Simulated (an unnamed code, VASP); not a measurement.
## Li12NCl12: VASP beside the unnamed code

One calculation is typed for both programs; each brings its own data sets and cutoff. How far apart do they land? The structure shown is the end of the VASP relaxation below.

Calculated with the unnamed code; plane waves, with VASP 6.6.1 beside it; single point at PBE.

**1. The structure**

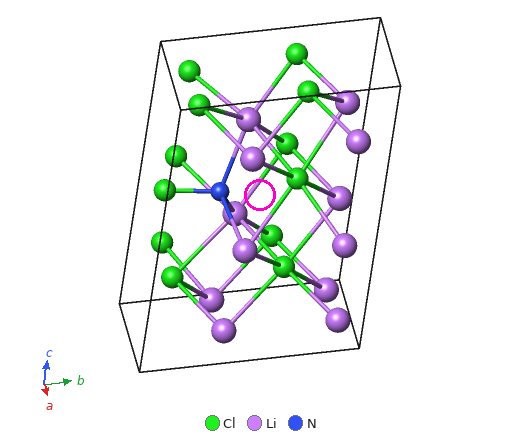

Start, viewed slightly off an axis; chlorine green, lithium purple, nitrogen blue. A ring marks the centre wherever it is empty.

The cell holds 25 atoms: 12 Cl, 12 Li and 1 N. Its edges and angles: a = 7.283 Å, b = 7.283 Å, c = 10.924 Å, α = 60.0°, β = 60.0°, γ = 60.0°. It derives from LiCl. Nearest the centre at fractional (0.125, 0.125, 0.083): N25 at 1.17 Å, Cl3 at 2.29 Å, Li13 at 2.29 Å, Li14 at 2.30 Å, Cl7 at 2.30 Å, Li19 at 2.31 Å, Cl1 at 2.31 Å, Li16 at 2.33 Å. The cell carries charge +1.

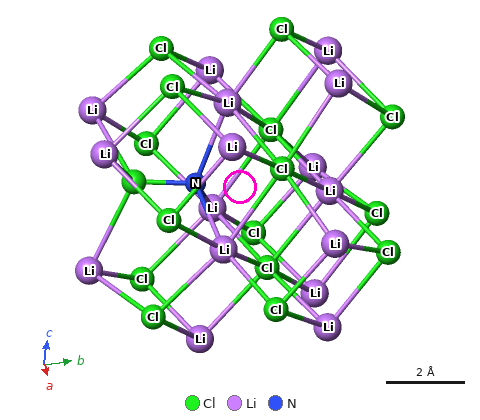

The atoms within 5 Å of the centre. A ring marks the centre wherever it is empty.

**2. VASP: relaxation, PBE**

This run makes the geometry at which the two programs are then compared.

Lines of VASP's logs that name or quote its potential files are left out.

INCAR reads:

```
SYSTEM = Li12NCl12
PREC = Normal
ENCUT = 400
EDIFF = 1E-05
NELM = 120
ISMEAR = 0
SIGMA = 0.05
LREAL = Auto
ALGO = Fast
GGA = PE
NELECT = 100
ISPIN = 2
MAGMOM = 0 0 0 0.6 0 0 0.6 0 0 0 0 0 0 0 0 0 0 0 0.6 0 0 0 0 0 0.6
LORBIT = 11
LWAVE = True
LCHARG = .FALSE.
NCORE = 4
IBRION = 2
NSW = 50
ISIF = 2
EDIFFG = -0.03
POTIM = 0.4
MAXMIX = 40
ISYM = 0
```

POSCAR reads:

```
Li12NCl12
1.0
    0.0000000000      5.1495234134      5.1495234134
    5.1495234134      0.0000000000      5.1495234134
    7.7242851201      7.7242851201      0.0000000000
Cl Li N
12 12 1
Direct
    0.2523491600      0.2495758900      0.1682916000
    0.2500000000      0.2500000000      0.5000000000
    0.2543187800      0.2478051400      0.8327111300
    0.2508185300      0.7523665000      0.1662313700
    0.2500000000      0.7500000000      0.5000000000
    0.2500000000      0.7500000000      0.8333333300
    0.7515521600      0.2484952800      0.1646330000
    0.7500000000      0.2500000000      0.5000000000
    0.7500000000      0.2500000000      0.8333333300
    0.7500000000      0.7500000000      0.1666666700
    0.7500000000      0.7500000000      0.5000000000
    0.7500000000      0.7500000000      0.8333333300
    0.9971843900      0.0037912300      0.9954761900
    0.9941171500      0.0019025200      0.3324883800
    0.0000000000      0.0000000000      0.6666666700
    0.9983507500      0.4986997000      0.0012377100
    0.0000000000      0.5000000000      0.3333333300
    0.0000000000      0.5000000000      0.6666666700
    0.4969808400      0.0083466400      0.9978501000
    0.5000000000      0.0000000000      0.3333333300
    0.5000000000      0.0000000000      0.6666666700
    0.5000000000      0.5000000000      0.0000000000
    0.5000000000      0.5000000000      0.3333333300
    0.5000000000      0.5000000000      0.6666666700
    0.1302912800      0.1211852400      0.0827274200
```

KPOINTS reads:

```
Automatic mesh
0
Gamma
2 2 2
0 0 0
```

Potentials, in the order of the species: Cl, Li and N (PBE family, release 64).

On the command line:

```sh
$ mpirun -np 4 vasp_std
```

Numbers of over 12 decimals in the logs are rounded to 6 here.

Output:

```text
[banner, memory and clock lines left out]
running    4 mpi-ranks, on    1 nodes
 distrk:  each k-point on    4 cores,    1 groups
 distr:  one band on    4 cores,    1 groups

 POSCAR found type information on POSCAR ClLiN
 POSCAR found :  3 types and      25 ions
 LDA part: xc-table for (Slater+PW92), standard interpolation
 POSCAR, INCAR and KPOINTS ok, starting setup
 FFT: planning ... GRIDC
 FFT: planning ... GRID_SOFT
 FFT: planning ... GRID
 WAVECAR not read
 entering main loop
       N       E                     dE             d eps       ncg     rms          rms(c)
DAV:   1     0.561973714888E+03    0.56197E+03   -0.36560E+04  2088   0.107E+03
DAV:   2    -0.381223972022E+02   -0.60010E+03   -0.58721E+03  2808   0.216E+02
DAV:   3    -0.907570705006E+02   -0.52635E+02   -0.52323E+02  2328   0.750E+01
DAV:   4    -0.916824386385E+02   -0.92537E+00   -0.92240E+00  2536   0.116E+01
DAV:   5    -0.917012031289E+02   -0.18764E-01   -0.18757E-01  2440   0.171E+00BRMIX: very serious problems
 the old and the new charge density differ
 old charge density:   101.00000 new   99.99999
    0.115E+01
RMM:   6    -0.915153434538E+02    0.18586E+00   -0.21985E+00  2048   0.423E+00    0.686E+00
RMM:   7    -0.914274985628E+02    0.87845E-01   -0.11959E+00  2048   0.296E+00    0.443E+00
RMM:   8    -0.915031870896E+02   -0.75689E-01   -0.32093E-01  2048   0.171E+00    0.230E+00
RMM:   9    -0.914997271137E+02    0.34600E-02   -0.13447E-01  2048   0.114E+00    0.159E+00
RMM:  10    -0.914917025813E+02    0.80245E-02   -0.55586E-02  2048   0.730E-01    0.783E-01
RMM:  11    -0.915000809628E+02   -0.83784E-02   -0.13090E-02  2051   0.437E-01    0.711E-01
RMM:  12    -0.915008340282E+02   -0.75307E-03   -0.18525E-02  2084   0.386E-01    0.243E-01
RMM:  13    -0.915011307212E+02   -0.29669E-03   -0.39078E-03  2048   0.202E-01    0.129E-01
RMM:  14    -0.915012283729E+02   -0.97652E-04   -0.83708E-04  2058   0.103E-01    0.710E-02
RMM:  15    -0.915012913139E+02   -0.62941E-04   -0.16925E-04  1964   0.468E-02    0.775E-02
RMM:  16    -0.915012970917E+02   -0.57778E-05   -0.11730E-04  1761   0.344E-02    0.451E-02
RMM:  17    -0.915012975120E+02   -0.42032E-06   -0.88684E-05  1741   0.285E-02
   1 F= -.91501298E+02 E0= -.91496207E+02  d E =-.915013E+02  mag=     2.0000
[... from here on, the cycles between the ionic steps are left out ...]
   2 F= -.91925691E+02 E0= -.91925691E+02  d E =-.424393E+00  mag=     2.0000
  39 F= -.93971813E+02 E0= -.93971813E+02  d E =-.657520E-03  mag=     2.0000
  40 F= -.93972658E+02 E0= -.93972658E+02  d E =-.150237E-02  mag=     2.0000
  41 F= -.93972772E+02 E0= -.93972772E+02  d E =-.161690E-02  mag=     2.0000
  42 F= -.93972707E+02 E0= -.93972707E+02  d E =-.155150E-02  mag=     2.0000
  43 F= -.93972705E+02 E0= -.93972705E+02  d E =-.154964E-02  mag=     2.0000
  44 F= -.93972631E+02 E0= -.93972631E+02  d E =0.746278E-04  mag=     2.0000
  45 F= -.93972775E+02 E0= -.93972775E+02  d E =-.698322E-04  mag=     2.0000
  46 F= -.93973947E+02 E0= -.93973947E+02  d E =-.124186E-02  mag=     2.0000
  47 F= -.93973677E+02 E0= -.93973677E+02  d E =0.270232E-03  mag=     2.0000
  48 F= -.93974360E+02 E0= -.93974360E+02  d E =-.413299E-03  mag=     2.0000
  49 F= -.93974712E+02 E0= -.93974712E+02  d E =-.351383E-03  mag=     2.0000
 ZBRENT: can't locate minimum, use default step
 trial-energy change:   -0.000351  1 .order   -0.000318   -0.000352   -0.000284
 step:   0.7116(harm=  0.9277)  dis= 0.00285  next Energy=   -93.975277 (dE=-0.917E-03)
 bond charge predicted
       N       E                     dE             d eps       ncg     rms          rms(c)
DAV:   1    -0.939749447343E+02   -0.23037E-03   -0.14516E-01  2048   0.127E+00    0.163E-01
RMM:   2    -0.939754019716E+02   -0.45724E-03   -0.43957E-03  2048   0.261E-01    0.658E-02
RMM:   3    -0.939754643364E+02   -0.62365E-04   -0.63006E-04  2057   0.102E-01    0.853E-02
RMM:   4    -0.939754646637E+02   -0.32726E-06   -0.12195E-04  1947   0.427E-02    0.891E-02
RMM:   5    -0.939754599216E+02    0.47421E-05   -0.28505E-05  1438   0.202E-02
  50 F= -.93975460E+02 E0= -.93975460E+02  d E =-.109955E-02  mag=     2.0000
 curvature:  -1.98 expect dE=-0.432E-03 dE for cont linesearch -0.187E-03
 trial: gam=-0.08989 g(F)=  0.219E-03 g(S)=  0.000E+00 ort = 0.933E-03 (trialstep = 0.285E+00)
 search vector abs. value=  0.125E-03
 reached required accuracy - stopping structural energy minimisation
 writing wavefunctions
```

From OUTCAR (step 2):

```text
NELECT = 100

 ion  position               nearest neighbor table
   1  0.252  0.250  0.168-  20 2.55  19 2.56  17 2.56  22 2.56  16 2.60  14 2.61
   2  0.250  0.250  0.500-  15 2.57  23 2.57  18 2.57  20 2.57  21 2.57  17 2.57
   3  0.254  0.248  0.833-  19 2.53  21 2.56  24 2.56  13 2.58  18 2.59  16 2.59
   4  0.251  0.752  0.166-  25 2.19  14 2.57  23 2.57  22 2.58  19 2.59  17 2.59  13 2.63
   5  0.250  0.750  0.500-  18 2.57  20 2.57  15 2.57  23 2.57  24 2.57  14 2.61
   6  0.250  0.750  0.833-  13 2.56  15 2.57  24 2.57  21 2.57  22 2.57  16 2.59
   7  0.752  0.248  0.165-  14 2.55  16 2.56  13 2.57  22 2.57  20 2.58  23 2.60
   8  0.750  0.250  0.500-  14 2.57  17 2.57  21 2.57  15 2.57  23 2.57  24 2.57
   9  0.750  0.250  0.833-  13 2.53  19 2.55  15 2.57  24 2.57  18 2.57  22 2.57
  10  0.750  0.750  0.167-  16 2.57  17 2.57  20 2.57  23 2.57  13 2.58  19 2.61
  11  0.750  0.750  0.500-  14 2.55  24 2.57  18 2.57  20 2.57  21 2.57  17 2.57
  12  0.750  0.750  0.833-  18 2.57  21 2.57  22 2.57  15 2.57  16 2.58  19 2.60
  13  0.997  0.004  0.995-  25 2.27   9 2.53   6 2.56   7 2.57  10 2.58   3 2.58   4 2.63
  14  0.994  0.002  0.332-  25 2.23   7 2.55  11 2.55   4 2.57   8 2.57   1 2.61   5 2.61
  15  0.000  0.000  0.667-   6 2.57   9 2.57   2 2.57  12 2.57   5 2.57   8 2.57
  16  0.998  0.499  0.001-  25 2.25   7 2.56  10 2.57  12 2.58   6 2.59   3 2.59   1 2.60
  17  0.000  0.500  0.333-   1 2.56  10 2.57   8 2.57   2 2.57  11 2.57   4 2.59
  18  0.000  0.500  0.667-  12 2.57   5 2.57   9 2.57  11 2.57   2 2.57   3 2.59
  19  0.497  0.008  0.998-  25 2.18   3 2.53   9 2.55   1 2.56   4 2.59  12 2.60  10 2.61
  20  0.500  0.000  0.333-   1 2.55  10 2.57   5 2.57   2 2.57  11 2.57   7 2.58
  21  0.500  0.000  0.667-   3 2.56  12 2.57   8 2.57   6 2.57  11 2.57   2 2.57
  22  0.500  0.500  0.000-   1 2.56   7 2.57  12 2.57   9 2.57   6 2.57   4 2.58
  23  0.500  0.500  0.333-   4 2.57   2 2.57  10 2.57   8 2.57   5 2.57   7 2.60
  24  0.500  0.500  0.667-   3 2.56   6 2.57   9 2.57  11 2.57   5 2.57   8 2.57
  25  0.130  0.121  0.083-  19 2.18   4 2.19  14 2.23  16 2.25  13 2.27

 Found      8 irreducible k-points:

   k-points           NKPTS =      8   k-points in BZ     NKDIM =      8   number of bands    NBANDS=     64

   dimension x,y,z NGX =    36 NGY =   36 NGZ =   54
   dimension x,y,z NGXF=    72 NGYF=   72 NGZF=  108

   ENCUT  =  400.0 eV  29.40 Ry    5.42 a.u.  11.88 11.88 17.81*2*pi/ulx,y,z

 k-points in reciprocal lattice and weights: Automatic mesh
   0.00000000  0.00000000  0.00000000       0.125
   0.50000000  0.00000000  0.00000000       0.125
   0.00000000  0.50000000  0.00000000       0.125
   0.00000000  0.50000000  0.50000000       0.125
   0.50000000  0.00000000  0.50000000       0.125
   0.50000000  0.50000000  0.00000000       0.125
   0.00000000  0.00000000  0.50000000       0.125
   0.50000000  0.50000000  0.50000000       0.125

 average (electrostatic) potential at core
       1 -92.5497       2 -92.4781       3 -92.5244       4 -96.1094       5 -92.5873
       6 -92.6128       7 -92.5981       8 -92.8322       9 -92.7880      10 -92.4582
      11 -92.4803      12 -92.4778      13 -27.2933      14 -27.2368      15 -27.2086
      16 -27.0642      17 -27.2901      18 -27.1026      19 -27.2599      20 -27.0180
      21 -27.1112      22 -27.2749      23 -27.3209      24 -27.2522      25 -68.0648

 E-fermi :   1.4413

 spin component 1
 k-point     1 :       0.0000    0.0000    0.0000
  band No.  band energies     occupation
    ...
     47       0.4582      1.00000
     48       0.5273      1.00000
     49       0.5339      1.00000
     50       0.5478      1.00000
     51       0.5778      1.00000
     52       5.8925      0.00000
     53       7.0455      0.00000
     54       7.4056      0.00000
     55       7.4503      0.00000
     56       7.6375      0.00000
    ...

 k-point     2 :       0.5000    0.0000    0.0000
  band No.  band energies     occupation
    ...
     47       0.3883      1.00000
     48       0.4072      1.00000
     49       0.4685      1.00000
     50       0.5730      1.00000
     51       0.9411      1.00000
     52       5.8514      0.00000
     53       7.7531      0.00000
     54       7.9215      0.00000
     55       8.5873      0.00000
     56       8.6138      0.00000
    ...

 k-point     3 :       0.0000    0.5000    0.0000
  band No.  band energies     occupation
    ...
     47       0.3873      1.00000
     48       0.3935      1.00000
     49       0.4129      1.00000
     50       0.8186      1.00000
     51       1.1606      1.00000
     52       5.3943      0.00000
     53       7.5992      0.00000
     54       7.9776      0.00000
     55       8.4616      0.00000
     56       8.5795      0.00000
    ...

 k-point     4 :       0.0000    0.5000    0.5000
  band No.  band energies     occupation
    ...
     47       0.2561      1.00000
     48       0.3132      1.00000
     49       0.4280      1.00000
     50       0.7833      1.00000
     51       1.1575      1.00000
     52       5.4592      0.00000
     53       8.1761      0.00000
     54       8.4012      0.00000
     55       8.4574      0.00000
     56       8.5766      0.00000
    ...

 k-point     5 :       0.5000    0.0000    0.5000
  band No.  band energies     occupation
    ...
     47       0.2577      1.00000
     48       0.2665      1.00000
     49       0.4696      1.00000
     50       0.4995      1.00000
     51       0.9572      1.00000
     52       5.8426      0.00000
     53       8.3687      0.00000
     54       8.4798      0.00000
     55       8.4876      0.00000
     56       8.5533      0.00000
    ...

 k-point     6 :       0.5000    0.5000    0.0000
  band No.  band energies     occupation
    ...
     47       0.3621      1.00000
     48       0.4160      1.00000
     49       0.4569      1.00000
     50       0.5547      1.00000
     51       1.0006      1.00000
     52       5.8131      0.00000
     53       7.9542      0.00000
     54       8.1426      0.00000
     55       8.5696      0.00000
     56       8.5758      0.00000
    ...

  Total       -3.6164328     -3.8551796     -3.8853044     -1.0133925     -0.5676539      0.9907573
  in kB      -14.1438819    -15.0776213    -15.1954395     -3.9633818     -2.2200964      3.8748554
  external PRESSURE =     -14.8056475 kB  Pullay stress =       0.0000000 kB

  energy-cutoff  :      400.00
  volume of cell :      409.66
      direct lattice vectors                 reciprocal lattice vectors
     0.000000000  5.149523413  5.149523413    -0.097096364  0.097096364  0.097096364
     5.149523413  0.000000000  5.149523413     0.097096364 -0.097096364  0.097096364
     7.724285120  7.724285120  0.000000000     0.064730909  0.064730909 -0.064730909

 POSITION                                       TOTAL-FORCE (eV/Angst)
 -----------------------------------------------------------------------------------
      2.65628      2.54316      2.65556        -0.017959      0.000885     -0.009862
      5.16510      5.13025      2.60364         0.000924      0.007245     -0.012557
      7.78402      7.64137      2.64978        -0.010675     -0.007188      0.014846
      4.82090      2.87349      4.83927        -0.012613      0.011178     -0.013820
      7.71438      5.07424      5.19696         0.005451      0.008875      0.009298
     10.36856      7.71556      5.19014         0.002415      0.010060      0.010324
      2.65466      5.07047      5.18545        -0.019222      0.009594     -0.006547
      5.21246      7.76475      5.10108         0.007558      0.008846     -0.003306
      7.67383     10.21580      5.24168         0.001820     -0.013728     -0.009935
      5.20091      5.11098      7.76221         0.005919      0.005174     -0.002303
      7.71691      7.67858      7.79982        -0.000392     -0.001553     -0.016616
     10.37157     10.25953      7.73015         0.013738     -0.012543     -0.006591
      7.80241     12.60889      5.26058         0.020011      0.011891      0.005810
      2.81928      7.63681      5.21612        -0.011047     -0.001652      0.003667
     10.25773      5.18992      5.17329        -0.000695     -0.006087      0.003108
     10.37826     12.82441      7.76115         0.005843     -0.004302     -0.003617
      5.28054      7.68649      7.42794         0.005464     -0.005326      0.002100
      7.72193      5.07185      2.69091        -0.002769     -0.003033      0.002760
      7.77396     10.18727      2.83879         0.013610     -0.006377     -0.002614
      2.59442      5.10285      2.63060        -0.000296      0.008880     -0.004359
      5.21153      7.70472      2.53871         0.000526     -0.003461      0.008636
      9.99014     10.18076      5.29549         0.004637      0.000032      0.006413
      5.25545      5.43803      5.18015         0.000217      0.002671      0.010395
      7.82904      7.61734      5.19946        -0.003639     -0.001482      0.003678
      5.79025      1.98410      5.74890        -0.008826     -0.018601      0.011092
 -----------------------------------------------------------------------------------
    total drift:                                0.008593     -0.005950      0.005083

  FREE ENERGIE OF THE ION-ELECTRON SYSTEM (eV)
  ---------------------------------------------------
  free  energy   TOTEN  =       -93.9754599216 eV

  energy  without entropy=      -93.9754599216  energy(sigma->0) =      -93.97545992

 reached required accuracy - stopping structural energy minimisation

 total charge
# of ion       s       p       d       tot
------------------------------------------
    1        1.592   3.558   0.000   5.150
    2        1.590   3.572   0.000   5.161
    3        1.590   3.568   0.000   5.159
    4        1.624   3.423   0.000   5.046
    5        1.588   3.582   0.000   5.169
    6        1.588   3.583   0.000   5.170
    7        1.592   3.562   0.000   5.154
    8        1.589   3.604   0.000   5.192
    9        1.588   3.600   0.000   5.189
   10        1.588   3.570   0.000   5.158
   11        1.588   3.578   0.000   5.165
   12        1.588   3.578   0.000   5.166
   13        0.061   0.113   0.000   0.174
   14        0.063   0.117   0.000   0.180
   15        0.058   0.107   0.000   0.165
   16        0.057   0.106   0.000   0.163
   17        0.067   0.126   0.000   0.192
   18        0.058   0.108   0.000   0.166
   19        0.061   0.112   0.000   0.173
   20        0.058   0.109   0.000   0.167
   21        0.058   0.108   0.000   0.166
   22        0.069   0.130   0.000   0.199
   23        0.066   0.126   0.000   0.192
   24        0.057   0.106   0.000   0.163
   25        1.359   2.145   0.000   3.504
--------------------------------------------------
tot         21.195  46.290   0.000  67.485

 magnetization (x)
# of ion       s       p       d       tot
------------------------------------------
    1        0.002   0.053   0.000   0.055
    2        0.001   0.018   0.000   0.019
    3        0.002   0.038   0.000   0.040
    4        0.005   0.245   0.000   0.250
    5        0.000   0.002   0.000   0.002
    6        0.000   0.001   0.000   0.001
    7        0.002   0.051   0.000   0.054
    8        0.000   0.001   0.000   0.002
    9        0.000   0.001   0.000   0.002
   10       -0.000   0.001   0.000   0.001
   11        0.000   0.001   0.000   0.001
   12       -0.000   0.000   0.000   0.000
   13        0.001   0.003   0.000   0.005
   14        0.002   0.005   0.000   0.006
   15        0.000   0.000   0.000   0.000
   16       -0.000  -0.000   0.000  -0.000
   17        0.001   0.002   0.000   0.003
   18        0.000   0.000   0.000   0.000
   19        0.001   0.003   0.000   0.005
   20       -0.000  -0.000   0.000  -0.000
   21        0.000   0.000   0.000   0.000
   22        0.001   0.002   0.000   0.003
   23        0.001   0.002   0.000   0.003
   24        0.000   0.000   0.000   0.000
   25        0.023   0.916   0.000   0.939
--------------------------------------------------
tot          0.043   1.346   0.000   1.389

[... 6 further parts left out ...]
```

(Continued in part 2 of 2.)

[Lines on the potential files, build, host, timing and source positions are cut from VASP's logs without a mark.]

[Logs are printed without paths, hosts, clocks, repeated set-up lines and the standing remarks that a program may print on its own settings, such as how far it seeks lower states.]

[Hosts, paths, dates, database ids (printed as entryN), source tags and the programs' standing remarks are cut or masked in the printed files.]
